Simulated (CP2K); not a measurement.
**HCN (hydrogen cyanide): CAM-B3LYP/cc-pVDZ**

Wanted: energy and forces of HCN (hydrogen cyanide). 

The calculation is run with CP2K 2026.2.

**Experimental background.**

From NIST CCCBDB, for the gas: dipole moment 2.98 D.

How close the calculation comes is told below.

**1. The system as given**

HCN: 3 atoms, total charge 0, spin state singlet. SMILES: `C#N`. The shape is that of a PBE0-D4/def2-TZVP optimisation.

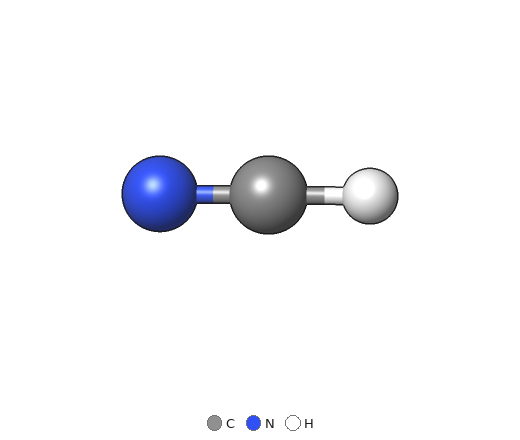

The structure, seen from a chosen angle (carbon grey, nitrogen blue, hydrogen white).

**2. Energy and forces at CAM-B3LYP/cc-pVDZ**

The input, molecule.xyz:

```xyz
3

C     -0.005600    -0.024400    -0.005600
N      0.252000     1.061000     0.255200
H     -0.246400    -1.036600    -0.249500
```

The input, job.inp:

```
&GLOBAL
   PROJECT job
   RUN_TYPE ENERGY_FORCE
   PRINT_LEVEL MEDIUM
&END

&FORCE_EVAL
   METHOD QS
   &DFT
      BASIS_SET_FILE_NAME ./cc_pvdz.basis
      POTENTIAL_FILE_NAME POTENTIAL
      CHARGE 0
      MULTIPLICITY 1
      &QS
         METHOD GAPW
         EPS_DEFAULT 1.0E-10
      &END
      ! real-space grids
      &MGRID
         CUTOFF 280
         REL_CUTOFF 50
         NGRIDS 4
      &END
      ! isolated system
      &POISSON
         PERIODIC NONE
         POISSON_SOLVER WAVELET
      &END
      ! SCF settings
      &SCF
         SCF_GUESS ATOMIC
         EPS_SCF 1.0E-06
         MAX_SCF 80
         ADDED_MOS 5
         &DIAGONALIZATION
            ALGORITHM STANDARD
         &END
         &MIXING
            METHOD DIRECT_P_MIXING
            ALPHA 0.4
         &END
      &END
      &XC
         &XC_FUNCTIONAL
            &HYB_GGA_XC_CAM_B3LYP
            &END
         &END
         &HF
            FRACTION 1.0
            &SCREENING
               EPS_SCHWARZ 1.0E-09
               SCREEN_ON_INITIAL_P F
            &END
            &INTERACTION_POTENTIAL
               POTENTIAL_TYPE MIX_CL
               SCALE_COULOMB 0.19
               SCALE_LONGRANGE 0.46
               OMEGA 0.33
            &END
            &MEMORY
               MAX_MEMORY 1750
            &END
         &END
      &END
      &PRINT
         &MOMENTS
            PERIODIC F
            REFERENCE COM
            MAX_MOMENT 1
         &END
         &MO ON
            ENERGIES T
            OCCUPATION_NUMBERS T
            NDIGITS 6
            &EACH
               QS_SCF 0
            &END
            ADD_LAST NUMERIC
         &END
         &HIRSHFELD OFF
         &END
      &END
   &END
   ! atoms, cell and kinds
   &SUBSYS
      ! box in angstrom
      &CELL
         ABC [angstrom] 10.3 10.3 10.3
         PERIODIC NONE
      &END
      &TOPOLOGY
         COORD_FILE_NAME molecule.xyz
         COORD_FILE_FORMAT XYZ
         &CENTER_COORDINATES
         &END
      &END
      &KIND C
         BASIS_SET cc-pVDZ
         POTENTIAL ALL
      &END
      &KIND N
         BASIS_SET cc-pVDZ
         POTENTIAL ALL
      &END
      &KIND H
         BASIS_SET cc-pVDZ
         POTENTIAL ALL
      &END
   &END
   &PRINT
      &FORCES ON
      &END
   &END
&END
```

On the command line:

```sh
$ OMP_NUM_THREADS=2 cp2k.psmp job.inp > job.out
```

Standard output:

```text
CP2K| version string:                                       CP2K version 2026.2
[...]
 GLOBAL| Method name                                                        CP2K
[...]
 GLOBAL| Run type                                                   ENERGY_FORCE
[...]
 DFT| Spin restricted Kohn-Sham (RKS) calculation                            RKS
 DFT| Multiplicity                                                             1
[...]
 DFT| Charge                                                                   0
[...]
 FUNCTIONAL| HYB_GGA_XC_CAM_B3LYP:
[...]
 QS| Method:                                                                GAPW
[...]
 QS| Density cutoff [a.u.]:                                                140.0
[...]
 QS| Relative density cutoff [a.u.]:                                        25.0
[...]
                             - Atoms:                                          3
[...]
                             - Spherical basis functions:                     33
[...]
 Number of electrons:                                                         14
[...]
     1 P_Mix/Diag. 0.40E+00    1.4     0.81045321       -93.5753251370 -9.36E+01
[...]
    15 DIIS/Diag.  0.25E-06    0.5     0.00000023       -93.3812632541 -1.29E-11
  *** SCF run converged in    15 steps ***
[...]
  Overlap energy of the core charge distribution:               0.00003587409607
  Self energy of the core charge distribution:                -78.32279732110520
  Core Hamiltonian energy:                                    -14.43862887368321
  Hartree energy:                                              29.04943469731835
  Exchange-correlation energy:                                 -3.09197574338547
  Hartree-Fock Exchange energy:                                -3.38893988855534
[...]
                     Mulliken Population Analysis
 #  Atom  Element  Kind  Atomic population                           Net charge
       1     C        1          6.033485                             -0.033485
       2     N        2          7.058768                             -0.058768
       3     H        3          0.907747                              0.092253
 # Total charge                             14.000000                 -0.000000
[...]
  Dipole moment [Debye]
    X= -0.6371600E+00 Y= -0.2681862E+01 Z= -0.6452020E+00  Total=      2.8310143
 ENERGY| Total FORCE_EVAL ( QS ) energy [hartree]            -93.381263254084800
 FORCES| Atomic forces [hartree/bohr]
 FORCES|   Atom     x               y               z               |f|
 FORCES|      1 -2.66461802E-03 -1.10623485E-02 -2.70413969E-03   1.16956451E-02
 FORCES|      2  3.99221529E-03  1.68005446E-02  4.04233874E-03   1.77351793E-02
 FORCES|      3 -1.34755481E-03 -5.74783688E-03 -1.36113702E-03   6.05856640E-03
 FORCES| Sum    -1.99575433E-05 -9.64074523E-06 -2.29379734E-05
 FORCES| Total atomic force                                       3.18966789E-05
[...]
```

Run time: 11 s. Hardware: 2 threads of AMD EPYC 9R45 (Zen 5), shared host; peak memory 0.83 GiB.

**3. What came out**

Level: CAM-B3LYP/cc-pVDZ.

| quantity | value |
| --- | --- |
| total energy | -93.38126 Eh |
| dipole moment | 2.83 D |
| HOMO energy | -11.67 eV |
| LUMO energy | 2.12 eV |
| HOMO–LUMO gap | 13.78 eV |
| largest force on an atom | 0.912 eV/Å |

The largest force is 0.91 eV/Å: the shape isn't a stationary point for this species at this level. Experiment gives 2.98 D for the dipole moment (NIST CCCBDB), so the computed value is 0.15 D (5 %) too low.
